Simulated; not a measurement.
# CaSi2 with a Si vacancy: spectral function in the small cell's zone

Aim: the bands of CaSi2 with a Si vacancy unfolded onto the small cell's zone, to see what the defect does to them.

Method: DFT, PBEsol, plane-wave PAW, default files, scalar-relativistic.

## Step 1: The host crystal

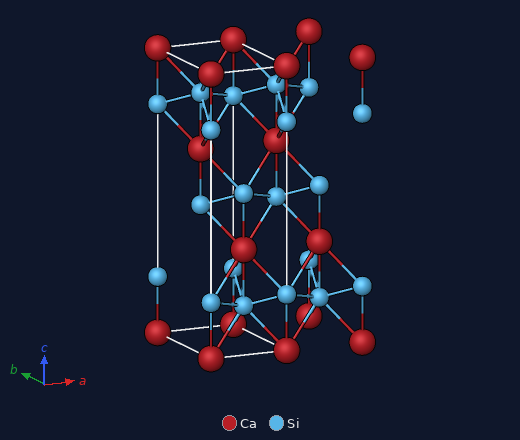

Start, viewed from a free direction; calcium red, silicon blue. 2×1×1 cells are drawn. This picture shows the conventional cell, with its axes. Some periodic images of atoms are drawn too.

## Step 2: The host crystal

The perfect host is the reference for the supercell.

input.yaml

```yaml
crystal:
  lattice:
    - [1.9191307342, 1.108010646, 5.2785132902]
    - [-1.9191307342, 1.108010646, 5.2785132902]
    - [0.0, -2.216021292, 5.2785132902]
  atoms:
    - { symbol: Ca, position: [0.0, 0.0, 0.0] }
    - { symbol: Si, position: [0.19683955, 0.19683955, 0.19683955] }
    - { symbol: Si, position: [0.80316045, 0.80316045, 0.80316045] }
kpoints:
  mp_grid: { grid: [8, 8, 8] }
scf:
  occupations: { method: fermi_dirac, width: 0.05 }
  n_extra_bands: 4
hamiltonian:
  xc: pbesol
  pseudopotentials: { kind: paw }
output:
  forces: true
  stress: true
```

Command:

```
> dft run input.yaml --threads 2 --pin off --max-ram 6144MiB --backend cpu --events-out ev --progress --plain --runs-dir out
```

Numbers of over 12 decimals in the logs are rounded to 6 here.

The program printed:

```text
basis.fft_grid_basis auto: the FFT boxes are laid along the combinations [[1, 0, -1], [0, 1, -1], [0, 0, 1]] of the cell's own vectors, 3.838, 3.838 and 5.725 Å long. The dense box has 27×27×40 points. Along the cell's own vectors, as sized, it would have 40×40×40, 2.19 times as many. Of the 12 symmetry operations that the crystal satisfies within crystal.symmetry.tolerance (time reversal apart; of a slab, those that [...]
scf.n_extra_bands = 4 over 9 filled bands (N_el = 18.0): the run solves 13 bands
Engine: dft, aarch64-unknown-linux-gnu
Pseudopotentials: kind: paw
Pseudopotential: Ca, paw, valence charge 10, recommended cutoff 420 eV (normal), Ca.paw
Pseudopotential: Si, paw, valence charge 4, recommended cutoff 420 eV (normal), Si.paw
Functional definition: PBEsol
  exchange = pbesol_x
  correlation = pbesol_c
Crystal: 3 atoms, lattice volume = 67.346 Å³
Basis set: ecut = 420 eV, 1325 PW (Γ), FFT grids on a1−a3, a2−a3, a3, exchange–correlation on 54×54×80 points (8 copies of the dense FFT grid, shifted against one another)
Bands: 13, of which v1, the nominal top of the filled ones, is band 9 counted from 1 (8 counted from 0)
Symmetry: 12 space group operations
Space group: R-3m (ITA 166), of the structure as read, at distance tolerance 4.1e-5 Å
k-points: 65 of 512
Non-local potential: Ca, projectors of the file, l = 0: 3, l = 1: 2, l = 2: 2
Non-local potential: Si, projectors of the file, l = 0: 2, l = 1: 2, l = 2: 2
PAW form: soft (Blöchl's): semilocal exchange-correlation on the pseudo side does not see the compensation charge
PAW frozen core: Ca, regenerated for the run's functional, and the local potential with it (the file was generated under x = pbe(κ = 0.804, μ = 0.219515), c = pbe(β = 0.066725))
PAW frozen core: Si, regenerated for the run's functional, and the local potential with it (the file was generated under x = pbe(κ = 0.804, μ = 0.219515), c = pbe(β = 0.066725))
PAW one-centre angular grid: Ca, 110 points (default); XC on 64 Gauss nodes
PAW one-centre angular grid: Si, 110 points (default); XC on 64 Gauss nodes
Initial density: superposition of atomic densities (neutral atoms: chi_scale 0, normalization atom), corrected by the library's trained network
Initial wavefunctions: pseudopotential atomic-orbital guess
Functional: x = pbesol(κ = 0.804, μ = 0.123457), c = pbesol(β = 0.046)
SCF iter   1: F=—  HF=-3037.960246 eV  |F-HF|=—  |Δ(HF+E_count)|=         —  Δρ=2.46e-3  dr2=3.91e-3  ethr=1.77e-3  ⟨swp⟩=7.5  Hψ=6246  notcnv=0
preconditioner: auto → Kerker (q_TF=auto, 2.190 Å⁻¹)  [metal: Δε(μ)=0.027 eV  Ē_g=6.848 eV  σ=0.050 eV  W_gap=0.13  n_scr=14 (ndim 8)  ℏωp=14.3 eV  f_vac=0.000  D(μ)=0.91/eV (n_scr^D=2)]
SCF iter   2: F=—  HF=-3037.959895 eV  |F-HF|=—  |Δ(HF+E_count)|=   3.51e-4  Δρ=1.44e-3  dr2=1.44e-3  ethr=2.17e-5  ⟨swp⟩=2.2  Hψ=1681  notcnv=0
SCF iter   3: F=—  HF=-3037.959732 eV  |F-HF|=—  |Δ(HF+E_count)|=   1.63e-4  Δρ=2.58e-4  dr2=9.36e-5  ethr=8.02e-6  ⟨swp⟩=2.0  Hψ=1403  notcnv=0
SCF iter   4: F=—  HF=-3037.959725 eV  |F-HF|=—  |Δ(HF+E_count)|=   7.05e-6  Δρ=1.03e-4  dr2=2.14e-5  ethr=5.20e-7  ⟨swp⟩=1.8  Hψ=1040  notcnv=0
SCF iter   5: F=—  HF=-3037.959723 eV  |F-HF|=—  |Δ(HF+E_count)|=   2.84e-6  Δρ=2.12e-5  dr2=7.32e-7  ethr=1.19e-7  ⟨swp⟩=2.0  Hψ=1047  notcnv=0
SCF iter   6: F=-3037.959722 eV  HF=-3037.959722 eV  |F-HF|=3.28e-8  |Δ(HF+E_count)|=   6.18e-8  Δρ=5.39e-6  dr2=5.70e-8  ethr=5.56e-10  ⟨swp⟩=4.2  Hψ=2836  notcnv=0
SCF 1 converged in 6 iterations: F = -3037.959722 eV  dr2 = 5.70e-8
  greatest PAW one-centre occupation: 0.995 electrons in one spin orbital (limit 2), on the Ca atom at site 0 (counted from 0), in its partial waves of l = 0
SCF converged after 6 iterations
Free energy (F): -3037.959722 eV
Harris-Foulkes:  -3037.959722 eV  (|F-HF|=3.28e-8)
Internal energy: -3037.952440 eV  (E = F + TS)
E sigma→0 (E₀):  -3037.956081 eV
Entropy (-TS):   -0.007283 eV (-2.428 meV/atom)
Fermi energy:    7.234767 eV
--- Per-component energies (eV) ---
  E_band       = -128.079217
  E_kinetic    = 358.131028
  E_local      = -839.947666  (includes V_loc(G=0)·N_el)
  E_nonlocal   = 116.352308
  E_hartree    = 285.471560
  E_xc         = -245.217514
  E_vxc        = -264.032035  (∫ρ·V_xc dr)
  E_paw        = -1834.427252  (= ΣΔE_a)
  E_vpaw       = -69.529434  (= ΣTr[D̂ρ^β])
  E_aug_tail   = 0.000007  (compensation charges beyond the density's cutoff)
  E_ewald      = -878.496827
  E_core_change = 0.181916  (= ΣΔE_core)
  E_smearing   = -0.007283  (= −TS)
  E_closure    = -0.000000  (closes the sum)
  Σ components = -3037.959722   (vs F -3037.959722, Δ=0.00e0)
--- Forces (eV/Å), atoms counted from 1 ---
  atom   1  Ca     0.00000000    -0.00000000    -0.00000000
  atom   2  Si    -0.00000000     0.00000000     0.07265711
  atom   3  Si     0.00000000    -0.00000000    -0.07265711
  max |Σ_I F_I| component: 1.85e-17 eV/Å
--- Stress (GPa, compression-positive) ---
       -1.403023      -0.000000      -0.000000
       -0.000000      -1.403023       0.000000
       -0.000000       0.000000      -1.669121
  P = ⅓ Tr σ = -1.4917 GPa (-14.917 kbar)
```

It took 1.6 s on 2 threads of Arm Neoverse V1, shared host; peak memory 0.34 GiB.

In the SCF lines HF is the Harris–Foulkes energy and dr2 the Hartree energy of the density residual, in eV; the loop may stop once dr2 is under the threshold and the program's other checks hold. Hψ counts applications of the Hamiltonian.

This step gave:

```yaml
free_energy: -3037.9597 eV
energy_at_zero_smearing: -3037.9561 eV
smearing_term_ts: 0.007283 eV
fermi_energy: 7.235 eV
symmetry_operations: 12
pressure: -1.492 GPa
```

The run ends at a pressure of -1.49 GPa, with forces up to 0.073 eV/Å.

## Step 3: Relaxation

System of this step: Ca8Si15. The cell holds 23 atoms: 8 Ca and 15 Si. Cell: a = 6.648 Å, b = 9.576 Å, c = 9.576 Å, α = 73.4°, β = 103.4°, γ = 76.6°. It derives from CaSi2. How the cell was made: vacancy; removed: Si. Nearest the centre at fractional (0.303, 0.670, 0.080): Si10 at 2.41 Å, Si15 at 2.41 Å, Si9 at 2.41 Å, Ca2 at 3.10 Å, Ca7 at 3.10 Å, Ca1 at 3.10 Å, Ca6 at 3.12 Å, Si17 at 3.84 Å.

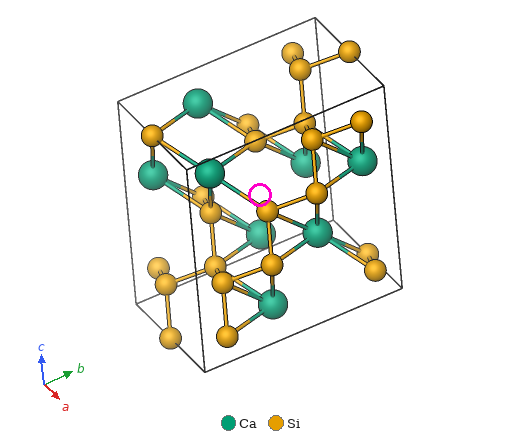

The cell of this step (calcium teal, silicon orange). A ring marks the centre wherever it is empty. Some periodic images of atoms are drawn too.

Atoms near a foreign or missing neighbour move off the ideal sites, so they are relaxed first.

input.yaml

```yaml
crystal:
  lattice:
    - [0.0, 6.648063876, 0.0]
    - [-7.6765229368, 2.216021292, -5.2785132902]
    - [-7.6765229368, -2.216021292, 5.2785132902]
  atoms:
    - { symbol: Ca, position: [0.0, 0.75, 0.75] }
    - { symbol: Ca, position: [0.5, 0.875, 0.875] }
    - { symbol: Ca, position: [0.0, 0.5, 0.5] }
    - { symbol: Ca, position: [0.5, 0.625, 0.625] }
    - { symbol: Ca, position: [0.0, 0.25, 0.25] }
    - { symbol: Ca, position: [0.5, 0.375, 0.375] }
    - { symbol: Ca, position: [0.0, 0.0, 0.0] }
    - { symbol: Ca, position: [0.5, 0.125, 0.125] }
    - { symbol: Si, position: [0.19683955, 0.454740675, 0.045259325] }
    - { symbol: Si, position: [0.69683955, 0.579740675, 0.170259325] }
    - { symbol: Si, position: [0.19683955, 0.204740675, 0.795259325] }
    - { symbol: Si, position: [0.69683955, 0.329740675, 0.920259325] }
    - { symbol: Si, position: [0.19683955, 0.954740675, 0.545259325] }
    - { symbol: Si, position: [0.69683955, 0.079740675, 0.670259325] }
    - { symbol: Si, position: [0.19683955, 0.704740675, 0.295259325] }
    - { symbol: Si, position: [0.69683955, 0.829740675, 0.420259325] }
    - { symbol: Si, position: [0.80316045, 0.545259325, 0.954740675] }
    - { symbol: Si, position: [0.80316045, 0.295259325, 0.704740675] }
    - { symbol: Si, position: [0.30316045, 0.420259325, 0.829740675] }
    - { symbol: Si, position: [0.80316045, 0.045259325, 0.454740675] }
    - { symbol: Si, position: [0.30316045, 0.170259325, 0.579740675] }
    - { symbol: Si, position: [0.80316045, 0.795259325, 0.204740675] }
    - { symbol: Si, position: [0.30316045, 0.920259325, 0.329740675] }
kpoints:
  mp_grid: { grid: [6, 4, 4] }
scf:
  occupations: { method: fermi_dirac, width: 0.05 }
  n_extra_bands: 24
hamiltonian:
  xc: pbesol
  pseudopotentials: { kind: paw }
output:
  forces: true
relax:
  f_tol: 0.04
  max_steps: 40
```

The program printed:

```text
[...]
Crystal: 23 atoms, lattice volume = 538.767 Å³
Basis set: ecut = 420 eV, 10503 PW (Γ), exchange–correlation on 90×144×144 points (8 copies of the dense FFT grid, shifted against one another)
Bands: 94, of which v1, the nominal top of the filled ones, is band 70 counted from 1 (69 counted from 0)
Symmetry: 2 space group operations
[...]
k-points: 34 of 96 (time reversal used)
[...]
SCF iter   1: F=—  HF=-23679.530926 eV  |F-HF|=—  |Δ(HF+E_count)|=         —  Δρ=3.06e-3  dr2=1.11e-1  ethr=1.77e-3  ⟨swp⟩=8.2  Hψ=15384  notcnv=0  defer=225
[...]
SCF iter   6: F=-23679.513554 eV  HF=-23679.513555 eV  |F-HF|=1.33e-6  |Δ(HF+E_count)|=   1.57e-6  Δρ=1.10e-5  dr2=2.38e-6  ethr=1.50e-8  ⟨swp⟩=2.0  Hψ=9107  notcnv=0
SCF 1 converged in 6 iterations: F = -23679.513554 eV  dr2 = 2.38e-6
[...]
relax step   1: F+E_penalty+E_count = -23679.51355407 eV  Δ(F+E_penalty+E_count) = +0.000e0 eV  max|allowed force component| = 3.815e-1 eV/Å  Δτ_max = 0.0000 Å  (6 SCF iters, dr2 threshold 4.00e-5 eV, accepted)
[...]
iter 1 solved again at ethr=1.96e-4 eV; its pass at ethr=3.10e-3 eV (dr2=2.75e-1 eV) is discarded
[...]
SCF iter   6: F=-23679.565449 eV  HF=-23679.565449 eV  |F-HF|=7.21e-7  |Δ(HF+E_count)|=   3.31e-7  Δρ=1.59e-5  dr2=2.56e-6  ethr=6.50e-9  ⟨swp⟩=4.0  Hψ=9250  notcnv=0
SCF 2 converged in 6 iterations: F = -23679.565449 eV  dr2 = 2.56e-6
relax step   2: F+E_penalty+E_count = -23679.56544871 eV  Δ(F+E_penalty+E_count) = -5.189e-2 eV  max|allowed force component| = 1.532e-1 eV/Å  Δτ_max = 0.1277 Å  (6 SCF iters, dr2 threshold 9.10e-6 eV, accepted)
SCF iter   1: F=—  HF=-23679.586879 eV  |F-HF|=—  |Δ(HF+E_count)|=         —  Δρ=1.36e-3  dr2=3.25e-2  ethr=2.04e-4  ⟨swp⟩=5.4  Hψ=7646  notcnv=0  defer=343
[...]
SCF iter   7: F=-23679.579150 eV  HF=-23679.579150 eV  |F-HF|=5.64e-9  |Δ(HF+E_count)|=   1.79e-8  Δρ=1.31e-6  dr2=1.89e-8  ethr=7.14e-11  ⟨swp⟩=4.0  Hψ=9044  notcnv=0
SCF 3 converged in 7 iterations: F = -23679.579150 eV  dr2 = 1.89e-8
relax step   3: F+E_penalty+E_count = -23679.57915000 eV  Δ(F+E_penalty+E_count) = -1.370e-2 eV  max|allowed force component| = 2.504e-2 eV/Å  Δτ_max = 0.0495 Å  (7 SCF iters, accepted)
SCF converged after 7 iterations
Free energy (F): -23679.579150 eV
[...]
Internal energy: -23679.504678 eV  (E = F + TS)
E sigma→0 (E₀):  -23679.541914 eV
Entropy (-TS):   -0.074472 eV (-3.238 meV/atom)
Fermi energy:    6.742694 eV
[...]
--- Forces (eV/Å), atoms counted from 1 ---
  atom   1  Ca    -0.00381372    -0.01129590    -0.00302542
  atom   2  Ca     0.00000000     0.00711690     0.00272594
  atom   3  Ca    -0.00933441    -0.00871019     0.00507327
  atom   4  Ca     0.00005233     0.00856535     0.00674576
  atom   5  Ca     0.00933441    -0.00871019     0.00507327
  atom   6  Ca     0.00000000     0.00197346    -0.00552703
  atom   7  Ca     0.00381372    -0.01129590    -0.00302542
  atom   8  Ca    -0.00005233     0.00856535     0.00674576
  atom   9  Si     0.01263689     0.02359875    -0.02503876
  atom  10  Si     0.00000000     0.01882019    -0.01771196
  atom  11  Si     0.01163740    -0.00045940    -0.00957163
  atom  12  Si    -0.00260273    -0.00551074     0.00025065
  atom  13  Si    -0.01163740    -0.00045940    -0.00957163
  atom  14  Si     0.00000000     0.00309493    -0.00200678
  atom  15  Si    -0.01263689     0.02359875    -0.02503876
  atom  16  Si     0.00260273    -0.00551074     0.00025065
  atom  17  Si    -0.01182451    -0.00368949     0.01389321
  atom  18  Si     0.00979426     0.00134395     0.00222789
  atom  19  Si    -0.00844388    -0.01687018     0.01539904
  atom  20  Si    -0.00979426     0.00134395     0.00222789
  atom  21  Si     0.00000000    -0.00498925     0.01063387
  atom  22  Si     0.01182451    -0.00368949     0.01389321
  atom  23  Si     0.00844388    -0.01687018     0.01539904
  max |Σ_I F_I| component: 3.95e-5 eV/Å
--- Relaxed structure (3 steps of the walk, 3 accepted, 0 SCFs on fresh bases) ---
  F+E_penalty+E_count = -23679.57915000 eV   max|allowed force component| = 2.504e-2 eV/Å
  atoms:
    - { symbol: Ca, position: [-0.00371065, 0.744145, 0.746506] }
    - { symbol: Ca, position: [0.509687, 0.873713, 0.876287] }
    - { symbol: Ca, position: [0.000738282, 0.500022, 0.497166] }
    - { symbol: Ca, position: [0.497247, 0.624658, 0.624221] }
    - { symbol: Ca, position: [0.000738282, 0.252834, 0.249978] }
    - { symbol: Ca, position: [0.495707, 0.382633, 0.367367] }
    - { symbol: Ca, position: [-0.00371065, 0.00349381, 0.00585452] }
    - { symbol: Ca, position: [0.497247, 0.125779, 0.125342] }
    - { symbol: Si, position: [0.198660, 0.457440, 0.044282] }
    - { symbol: Si, position: [0.695593, 0.579946, 0.170054] }
    - { symbol: Si, position: [0.197876, 0.200464, 0.795821] }
    - { symbol: Si, position: [0.694048, 0.330751, 0.920092] }
    - { symbol: Si, position: [0.197876, 0.954179, 0.549536] }
    - { symbol: Si, position: [0.700950, 0.078193, 0.671807] }
    - { symbol: Si, position: [0.198660, 0.705718, 0.292560] }
    - { symbol: Si, position: [0.694048, 0.829908, 0.419249] }
    - { symbol: Si, position: [0.805370, 0.545154, 0.956762] }
    - { symbol: Si, position: [0.804025, 0.295274, 0.704822] }
    - { symbol: Si, position: [0.300098, 0.417820, 0.830410] }
    - { symbol: Si, position: [0.804025, 0.045178, 0.454726] }
    - { symbol: Si, position: [0.306201, 0.169610, 0.580390] }
    - { symbol: Si, position: [0.805370, 0.793238, 0.204846] }
    - { symbol: Si, position: [0.300098, 0.919590, 0.332180] }
```

Elapsed: 3.7 min, on 2 threads; peak memory 1.6 GiB; 7.4 min of CPU time.

Step by step:

```tsv
step	energy less that of the first step (eV)	largest force component (eV/Å)
1	0.0000	0.3815
2	-0.0519	0.1532
3	-0.0656	0.0250
```

The run keeps the 2 symmetry operations that it works with, so distortions that break them were not tested.

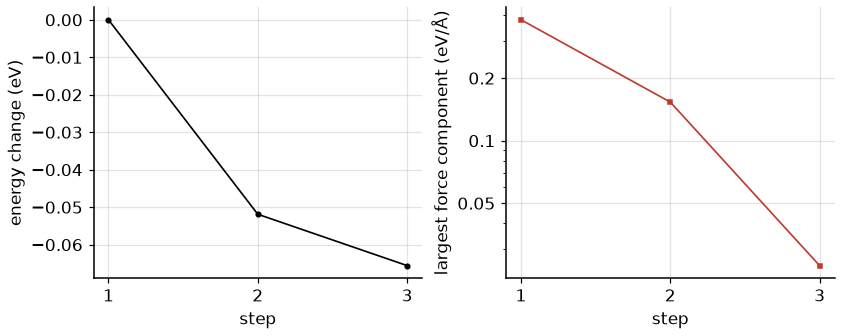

Energy and largest force along the relaxation.

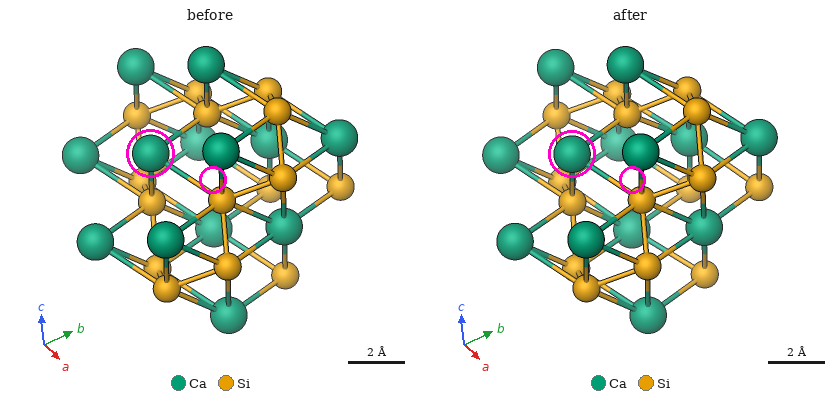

Before and after: the atoms that start within 5 Å of the centre. Ca6, which moves most, is ringed if it is among them. A ring with no atom in it marks the empty centre.

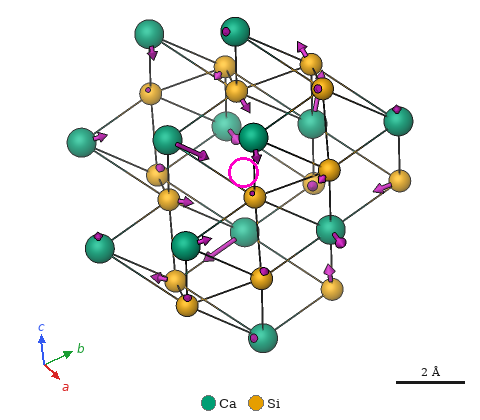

Displacements in the relaxation near the centre, exaggerated; the longest in the cell stands for 0.08 Å. A ring marks the centre wherever it is empty.

The atoms that moved most (Å):

```tsv
atom	dx	dy	dz	length
Ca6	0.000	0.005	-0.081	0.081
Ca7	-0.072	-0.030	0.012	0.079
Ca1	0.072	-0.030	0.012	0.079
Ca2	0.000	0.059	0.014	0.060
Si13	-0.029	-0.004	0.026	0.038
Si11	0.029	-0.004	0.026	0.038
Si23	-0.014	-0.027	0.016	0.035
Si19	0.014	-0.027	0.016	0.035
```

Numbers from this step:

* free energy: -23679.5792 eV
* energy at zero smearing: -23679.5419 eV
* smearing term TS: 0.07447 eV
* Fermi energy: 6.743 eV
* symmetry operations: 2

The relaxation ends 2.9 meV an atom lower, with a largest force component of 0.025 eV/Å.

(Continued in part 2 of 2.)

[Logs are printed without paths, hosts, clocks, repeated set-up lines and the standing remarks that a program may print on its own settings, such as how far it seeks lower states.]

[Hosts, paths, dates, database ids (printed as entryN), source tags and the programs' standing remarks are cut or masked in the printed files.]

[Maps of the electrostatic potential energy from the program leave out the sawtooth potential of an applied field or a dipole correction, so their vacuum need not be flat; work functions include it.]
